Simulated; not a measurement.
# Zone-centre vibrations of CdF₂

CdF₂, cubic, space group Fm3̄m (No. 225), a = 5.297 Å. Zone-centre modes computed with LDA by linear response (a plane-wave cutoff of 420 eV and 8 × 8 × 8 k-points), at the computed lattice constants. Each line is drawn with a width of 12 cm⁻¹, chosen for the plot; the lines are those of transverse modes, and the longitudinal ones of polar modes lie higher.

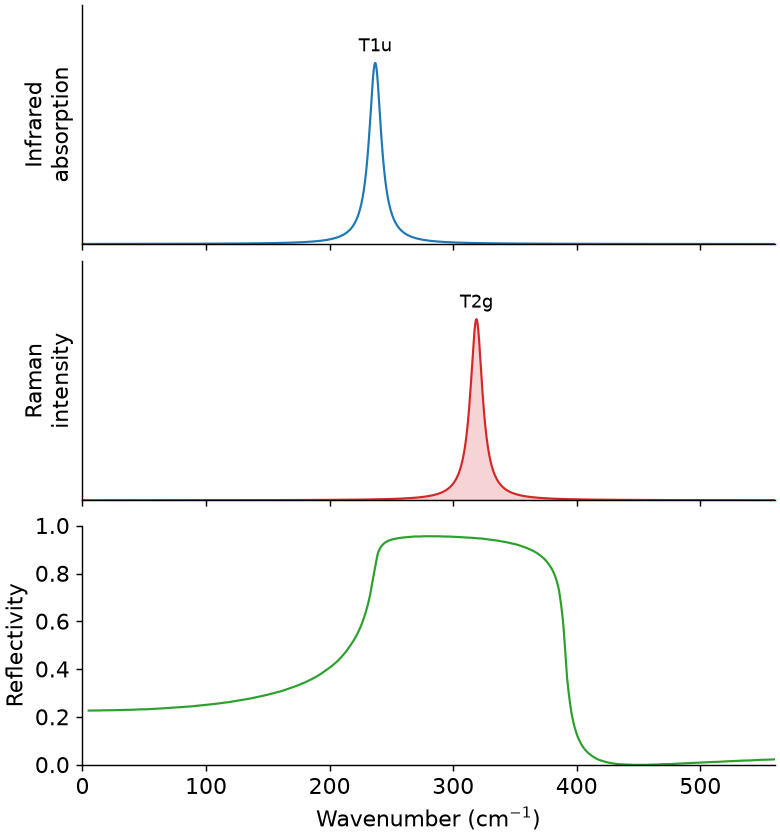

Of the 9 modes at the zone centre three are acoustic. The other 6 lie at two frequencies. Only the T1u mode at 236.9 cm⁻¹ shows in the infrared spectrum. Only the T2g mode at 318.8 cm⁻¹ shows in the Raman spectrum. No mode appears in both spectra, as must be in a crystal with inversion symmetry. The vibrations raise the dielectric constant from 2.93 (electrons alone) to 7.95. By the Lyddane–Sachs–Teller relation the longitudinal partner of the single infrared mode then lies at 390 cm⁻¹. More than 80 % of the light is reflected from about 235 to 380 cm⁻¹: the reststrahlen band. The reflectivity treats each mode as an oscillator whose damping is assumed to be 2 % of its frequency.

```
frequency (cm⁻¹)  modes  symmetry  infrared (strongest = 100)  Raman (strongest = 100)
           236.9      3       T1u                         100                        0
           318.8      3       T2g                           0                      100
```

Measured cost: 2.2 min on 4 threads of Arm Neoverse V1, shared host (DFPT phonons and Raman tensors, LDA, CdF2, 3 atoms, k-mesh 8×8×8, cutoff 420 eV).
